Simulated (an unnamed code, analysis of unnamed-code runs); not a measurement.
# V_F (0) in a 48-atom cell of ScOF (P2_1/c), part 2 of 2

How does the lattice of ScOF (P2_1/c) respond to V_F at charge 0, and which states lie at the filling edge? The model is a cell of 48 host atoms with 1 F taken out.

unnamed code; plane-wave PAW DFT, PBEsol; relaxation and single points of a defect supercell.

So far: The starting structure; Relaxation, PBEsol.

## Step 2: Relaxation, PBEsol (continued)

Level of this step: plane-wave PAW DFT, PBEsol; relaxation of all atoms of a defect supercell (unnamed code).

Step by step:

```csv
step,energy less that of the first step (eV),largest force component (eV/Å)
1,0.0000,1.9545
2,-1.3901,0.8997
3,-1.8078,0.0775
4,-1.8144,0.0416
5,-1.8155,0.0121
6,-1.8155,0.0015
```

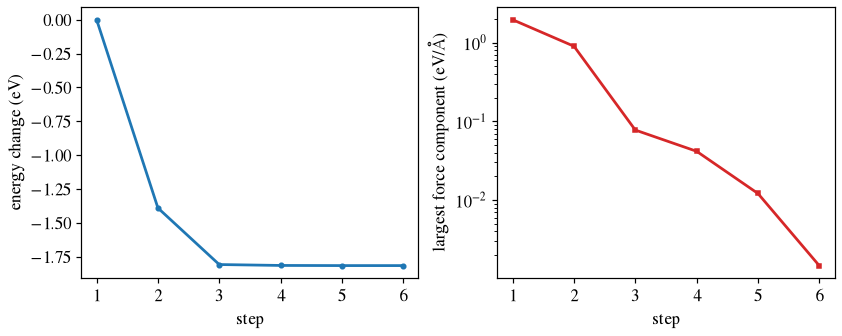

Energy and largest force along the relaxation.

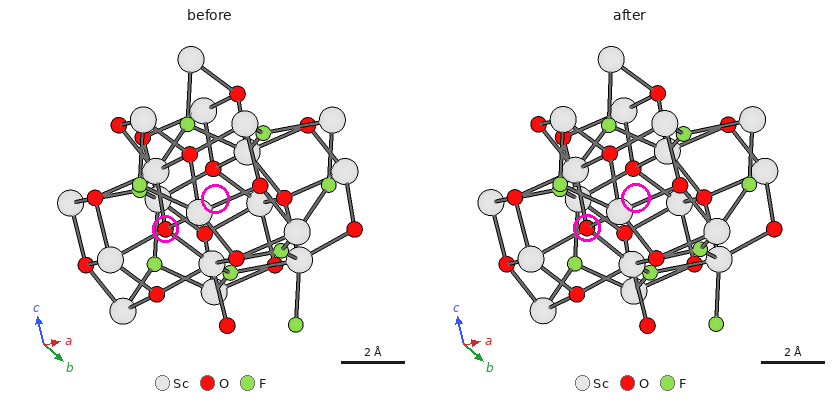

Before and after: the atoms that start within 5 Å of the centre. O21, which moves most, is ringed if it is among them. A ring with no atom in it marks the empty centre.

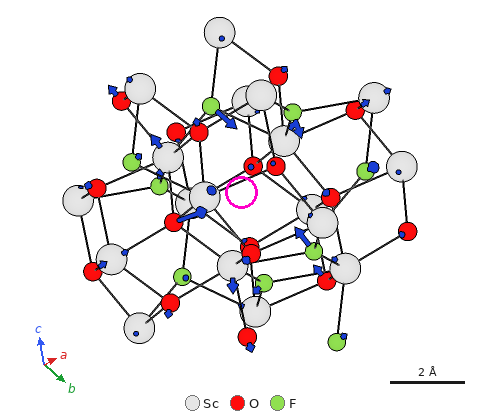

Displacements in the relaxation from the typed sites near the centre, exaggerated, the mean shift taken out; the longest in the cell stands for 0.09 Å. A ring marks the centre wherever it is empty.

The atoms that moved most (Å, from the sites as typed, ahead of the random displacement, the mean shift of all atoms taken out):

```csv
atom,dx,dy,dz,length
O21,0.086,0.000,0.020,0.088
F43,-0.004,-0.021,0.049,0.053
F36,-0.022,-0.030,0.033,0.050
F46,0.006,0.025,-0.039,0.046
F33,0.028,-0.024,-0.025,0.044
F39,-0.010,-0.030,0.024,0.039
F40,-0.016,0.024,0.024,0.038
F44,0.022,0.020,-0.016,0.033
```

The largest force component ends at 0.0015 eV/Å, within the tolerance of 0.01 eV/Å. The energy fell by 1.82 eV, counted from the randomly displaced start.

Neighbours of the ideal centre at the end:

```csv
atom,distance (Å)
Sc11,2.137
Sc14,2.222
Sc1,2.283
O21,2.458
F43,2.514
F46,2.677
F39,2.727
F45,2.733
F37,2.775
```

## Step 3: Levels and charges at this geometry

This run also reports how far each state near the gap is spread, and the spin density at the nuclei.

Input file q0_M1.point/input.yaml:

```yaml
crystal:
  checkpoint: "../q0_M1.relax_smeared.run"
  host: checkpoint
basis:
  ecutwfc: 700
  xc_grid: 2
hamiltonian:
  xc: pbesol
kpoints:
  mp_grid: { grid: [1, 1, 1] }
magnetization:
  spin_polarized: true
  initial_magnetization: 1
  spin_locking: { lock_magnetization: hard }
scf:
  occupations: { method: fermi_dirac, width: 0.01 }
  max_iter: 100
output:
  forces: true
  eigenvalues: true
  charged_corrections:
    epsilon: [[3.33, 0.0, -0.09], [0.0, 4.06, 0.0], [-0.09, 0.0, 3.96]]
    static_epsilon: [[9.23, 0.0, -0.78], [0.0, 15.47, 0.0], [-0.78, 0.0, 14.34]]
    defect_position: [0.493161, 0.800897, 0.634998]
  eigenstates: { localisation: true }
  populations: true
  efg: {}
  band_densities: [{ bands: [v1, v1] }, { bands: [c1, c1] }]
  write_density: true
  write_potential: true
  volumetric_format: npy
checkpoint:
  read: "../q0_M1.relax_smeared.run"
  write: "../q0_M1.point.run"
  compress: false
  write_wavefunctions: false
  write_every: 100000
```

Started as:

```sh
> dft run input.yaml --threads 4 --pin off --max-ram 7536MiB --backend cpu --events-out ev --progress --plain --runs-dir out
```

Numbers of over 12 decimals in the logs are rounded to 6 here.

The program printed:

```text
[...]
crystal.checkpoint: the structure is that of <dir>, a `relax` run, at its step 6: its result, under pbesol at a charge of 0 e; 47 atoms read, 0 with a starting moment; crystal.structure_sha256 for this input is
[...]
Crystal: 47 atoms, lattice volume = 542.398 Å³
Basis set: ecut = 700 eV, 22833 PW (Γ), exchange–correlation on 180×150×180 points (8 copies of the dense FFT grid, shifted against one another)
Bands: 236, of which v1, the nominal top of the filled ones, is band 189 counted from 1 (188 counted from 0)
Symmetry: 1 space group operations
[...]
k-points: 1
[...]
Starting moments: Σ|m| = 1 μB on 47 of 47 sites; this step starts from the density that it was given
[...]
SCF iter   1: F=—  HF=-54856.443258 eV  |F-HF|=—  |Δ(HF+E_count)|=         —  Δρ=9.06e-7 (↑9.06e-7 ↓7.54e-7)  dr2=2.06e-8  dr2_m=3.25e-10  M=1.000 μB ∫|m|=1.036 μB  β_m=0.30  ethr=1.73e-11  ⟨swp⟩=7.0  Hψ=1228  notcnv=0
[...]
SCF iter   2: F=-54856.443258 eV  HF=-54856.443258 eV  |F-HF|=2.01e-9  |Δ(HF+E_count)|=   1.59e-9  Δρ=5.63e-7 (↑5.63e-7 ↓4.96e-7)  dr2=7.83e-9  dr2_m=1.21e-10  M=1.000 μB ∫|m|=1.036 μB  ethr=5.46e-12  ⟨swp⟩=8.5  Hψ=2115  notcnv=0
SCF 1 converged in 2 iterations: F = -54856.443258 eV  dr2 = 7.83e-9
[...]
SCF converged after 2 iterations
Magnetization: 1.0000 μB (189.0000 up, 188.0000 down)
Absolute magnetization: 1.0379 μB (∫|ρ↑−ρ↓|, with the PAW one-centre terms)
[...]
Per-site moments (μB) at R_I (Å): [(0.066801, 0.848984), (0.00226436, 0.847964), (0.000803547, 0.849829), [... 44 left out ...]
Free energy (F): -54856.443258 eV
[...]
Internal energy: -54856.443258 eV  (E = F + TS)
E sigma→0 (E₀):  -54856.443258 eV
Fermi energy:    11.250915 (↑ 11.352619, ↓ 9.524289) eV
[...]
--- Forces (eV/Å), atoms counted from 1 ---
  atom   1  Sc     0.00071174    -0.00092974     0.00026810
  atom   2  Sc    -0.00016469     0.00029509    -0.00143929
  [... 8 atoms left out ...]
  atom  11  Sc    -0.00084238     0.00036862    -0.00065601
  [... 2 atoms left out ...]
  atom  14  Sc     0.00146509    -0.00017748    -0.00031674
  [... 6 atoms left out ...]
  atom  21  O      0.00113896    -0.00004045     0.00052395
  [... 5 atoms left out ...]
  atom  27  O      0.00000673     0.00085883     0.00050112
  [... 9 atoms left out ...]
  atom  37  F      0.00023113    -0.00011361     0.00010711
  [... 1 atom left out ...]
  atom  39  F      0.00051207    -0.00015256     0.00048453
  [... 3 atoms left out ...]
  atom  43  F     -0.00035822    -0.00019295     0.00027056
  [... 1 atom left out ...]
  atom  45  F      0.00010119     0.00009683     0.00049818
  atom  46  F     -0.00008872     0.00009445    -0.00039955
  [... 1 atom left out ...]
  max |Σ_I F_I| component: 1.01e-5 eV/Å
--- PAW observables at the nuclei: V_zz in 10²¹ V/m², potentials from the cell's mean, atoms counted from 1 ---
  atom   1  Sc V_zz =    -2.661849   η = 0.7510   by run symmetry: allowed
            electrostatic potential = -2368.961533 V   contact ρ = 48427.399322 e/Å³   contact ρ_s (e/Å³): all electrons +0.322960, valence +0.427839
  [... 18 lines on atoms farther from the defect left out ...]
  atom  11  Sc V_zz =    +3.487502   η = 0.3099   by run symmetry: allowed
[...]
atom  14  Sc V_zz =    +3.522773   η = 0.4016   by run symmetry: allowed
[...]
atom  21  O  V_zz =    -0.952665   η = 0.5594   by run symmetry: allowed
[...]
atom  27  O  V_zz =    +0.725522   η = 0.1196   by run symmetry: allowed
[...]
atom  37  F  V_zz =    +3.718884   η = 0.9889   by run symmetry: allowed
[...]
atom  39  F  V_zz =    -3.744875   η = 0.9227   by run symmetry: allowed
[...]
atom  43  F  V_zz =    -4.320986   η = 0.7442   by run symmetry: allowed
[...]
atom  45  F  V_zz =    -3.958908   η = 0.7946   by run symmetry: allowed
[...]
atom  46  F  V_zz =    -3.666477   η = 0.8906   by run symmetry: allowed
[...]
--- Band table (eV) ---
[...]
--- Löwdin populations: 47 sites ---
  site symbol       q [e]    m [muB]
     0     Sc      9.8917     0.2195
     1     Sc      9.7855     0.0046
  [... 8 atoms left out ...]
    10     Sc      9.9222     0.3039
  [... 2 atoms left out ...]
    13     Sc      9.9056     0.2480
  [... 6 atoms left out ...]
    20      O      6.6732     0.0005
  [... 5 atoms left out ...]
    26      O      6.6734    -0.0003
  [... 9 atoms left out ...]
    36      F      7.4785     0.0052
  [... 1 atom left out ...]
    38      F      7.4777     0.0026
  [... 3 atoms left out ...]
    42      F      7.4701     0.0033
  [... 1 atom left out ...]
    44      F      7.4770     0.0044
    45      F      7.4760     0.0062
  [... 1 atom left out ...]
  spilling = 0.003005 (of n_electrons = 377.000000)
--- Band densities, each state counted as filled ---
  window                                       electrons  max residual (eV)  cut levels
  bands: [v1, v1]                    1.000000 + 1.000000             1.0e-4           0
  bands: [c1, c1]                    1.000000 + 1.000000             3.7e-5           0
```

Run time: 11 s. Hardware: 4 threads of Intel Xeon 6975P-C (Granite Rapids), shared host; peak memory 2 GiB; 38 s of CPU time.

States next to the filling edge at the first k-point, on the run's own zero (eigenstates.tsv). The participation number counts the atoms that a state is spread over, of 47; bands count from 0.

```csv
spin,band,energy (eV),occupation,participation,largest share on,share
down,182,7.130,1.00,18.4,O29,0.09
down,183,7.133,1.00,21.0,O25,0.07
down,184,7.207,1.00,15.5,O27,0.10
down,185,7.222,1.00,15.1,O21,0.11
down,186,7.284,1.00,16.0,O32,0.09
down,187,7.293,1.00,16.2,O23,0.10
down,188,11.752,0.00,11.0,Sc11,0.18
down,189,11.989,0.00,20.7,Sc8,0.09
down,190,12.022,0.00,23.2,Sc13,0.08
down,191,12.058,0.00,22.3,Sc2,0.08
down,192,12.244,0.00,24.1,Sc7,0.08
up,183,7.129,1.00,20.4,O25,0.08
up,184,7.203,1.00,15.4,O27,0.09
up,185,7.219,1.00,14.9,O21,0.11
up,186,7.281,1.00,15.8,O32,0.09
up,187,7.291,1.00,15.9,O23,0.10
up,188,10.750,1.00,7.7,Sc11,0.24
up,189,11.956,0.00,22.8,Sc12,0.07
up,190,11.978,0.00,23.9,Sc14,0.08
up,191,12.036,0.00,22.0,Sc11,0.08
up,192,12.197,0.00,22.7,Sc11,0.09
up,193,12.251,0.00,17.1,Sc14,0.12
```

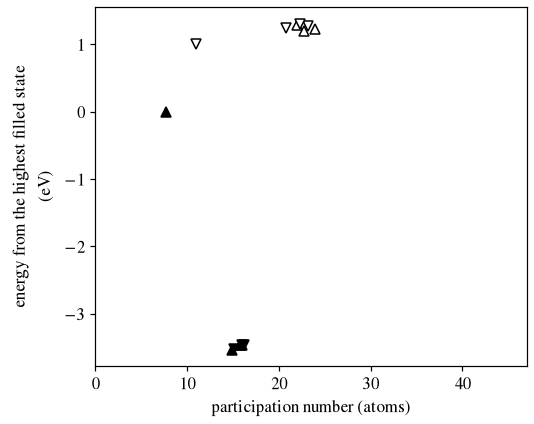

States next to the filling edge at the first k-point: energy against spread. Filled marks are occupied, open marks empty; triangles up and down are the spins.

Under PBEsol at the zone centre alone, the highest filled state is spin up, spread over 8 of 47 atoms, and the lowest empty one, 1.00 eV above it, is spin down, spread over 11 of 47 atoms.

Valence electrons by atom (Löwdin), nearest atoms first, with the excess over far atoms of the same element, which can also hold differences between inequivalent host sites (the log counts sites from 0):

```csv
atom,distance from the centre (Å),electrons,excess
Sc11,2.14,9.922,0.136
Sc14,2.22,9.906,0.119
Sc1,2.28,9.892,0.105
O21,2.46,6.673,0.002
F43,2.51,7.470,-0.008
F46,2.68,7.476,-0.002
F39,2.73,7.478,0.000
F45,2.73,7.477,-0.001
```

The largest moments in the atoms' spheres: Sc11 0.09, Sc14 0.07, Sc1 0.07, F46 0.01, F37 0.01, F43 0.01 μB.

Isotropic hyperfine couplings from the contact spin densities (Fermi contact term with core polarisation, no dipolar part), the largest:

```csv
atom,isotope,distance from the centre (Å),contact spin density (e/Å³),A (MHz)
Sc11,45Sc,2.14,0.818,131.8
F46,19F,2.68,0.178,111.0
F45,19F,2.73,0.166,103.4
Sc14,45Sc,2.22,0.526,84.8
F39,19F,2.73,0.131,81.7
F43,19F,2.51,0.120,74.6
F37,19F,2.77,0.112,69.5
Sc1,45Sc,2.28,0.323,52.0
F33,19F,5.12,0.0797,49.7
Sc5,45Sc,4.09,0.136,22.0
```

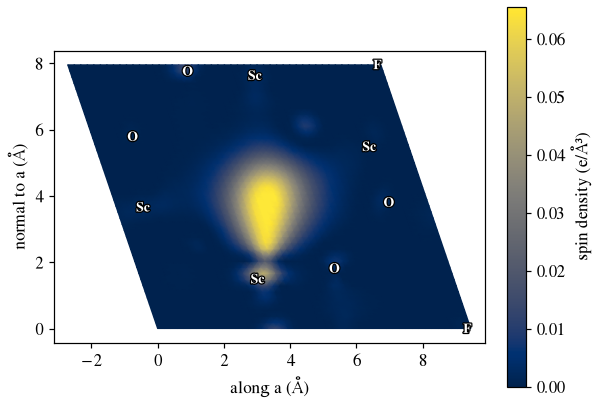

Spin density in the ab plane at fractional z = 0.635, through the centre, with atoms of Sc and O and F within 0.45 Å of it.

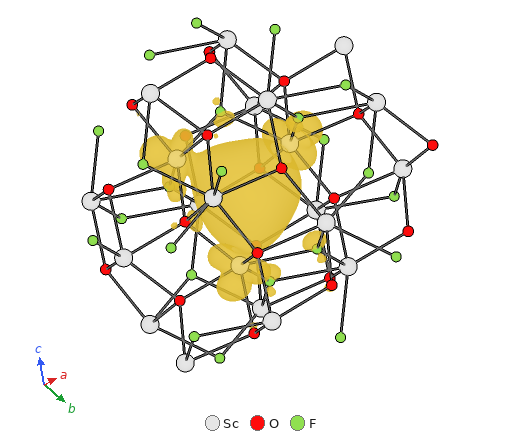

Surface of spin density = 0.013 e/Å³, which holds about 70 % of the integral of its size. Atoms within 5.5 Å of the centre are drawn.

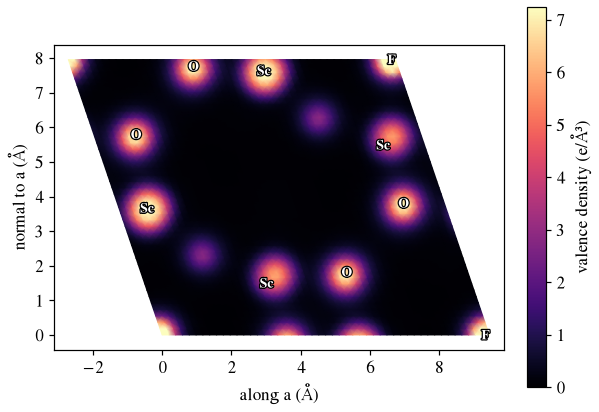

Valence density in the ab plane at fractional z = 0.635, through the centre, with atoms of Sc and O and F within 0.45 Å of it. It is the smooth field of the valence electrons, not physical close to the nuclei.

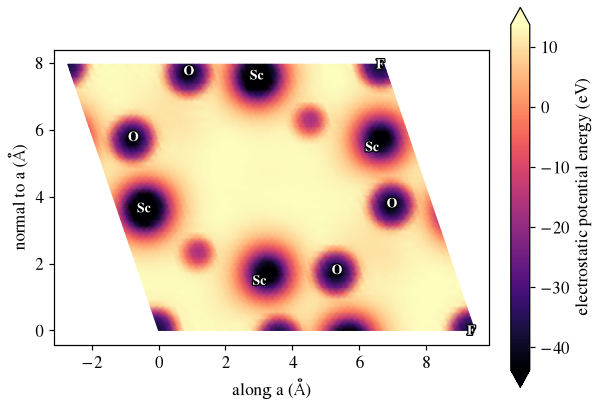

Electrostatic potential energy in the ab plane at fractional z = 0.635, through the centre, with atoms of Sc and O and F within 0.45 Å of it. With pseudopotentials it is smooth inside the atoms' cores, unlike the true potential.

From the caveats of place-levels on the PBEsol run of this state at the zone centre alone, each cut to its opening words:

- charge 0 (1 μB): its only k-point is the zone centre, where a defect's energies can be off by tenths of an eV or more
- charge 0 (1 μB): its displacements don't fall off away from the defect: farther atoms stand 0.014 Å off the host's places
- charge 0 (1 μB): flagged: stability check not made

## Step 4: Results

| Property | Result |
| --- | --- |
| charge | 0 |
| total moment | 1.00 μB, locked in the input |
| energy gained in the first finished relaxation of this state as set up | 1.82 eV, from the randomly displaced start |
| largest displacement from the ideal sites | 0.09 Å |
| atoms nearest to the centre | Sc 2.14, Sc 2.22, Sc 2.28, O 2.46, F 2.51, F 2.68, F 2.73, F 2.73 Å |
| highest filled state at the first k-point | spin up, spread over 8 of 47 atoms |
| lowest empty state at the first k-point | 1.00 eV above it, spin down, spread over 11 of 47 atoms |
| largest contact hyperfine coupling | 132 MHz (45Sc, Sc11) |

In words: At charge 0 the cell relaxes by 1.82 eV from its start (a figure that depends in part on that start) in its first finished relaxation; after the last one (PBEsol) atoms stand up to 0.09 Å from the ideal sites; at the first k-point the highest filled state is spread over 8 of 47 atoms and the lowest empty one lies 1.00 eV above it. place-levels (PBEsol) holds charge 0 at 1 μB. The energy fell by 1.816 eV from the randomly displaced start; against the sites as typed, O21 ends farthest off, by 0.09 Å, once the mean shift is taken out. Keep in mind: sampling at the zone centre alone can move energies of charged and open-shell states by tenths of an eV or more in cells of this size; the images are only 8.4 Å apart; PBEsol makes the gap too small and tends to spread out bound carriers.

[Logs are printed without paths, hosts, clocks, repeated set-up lines and the standing remarks that a program may print on its own settings, such as how far it seeks lower states.]

[Hosts, paths, dates, database ids (printed as entryN), source tags and the programs' standing remarks are cut or masked in the printed files.]

[A defect's name tells the site on which it was built; relaxed atoms can leave that site.]

[For some hosts the program warned that the k-mesh of the response run may be too coarse for force constants and the static dielectric constant; such warnings are not shown here.]
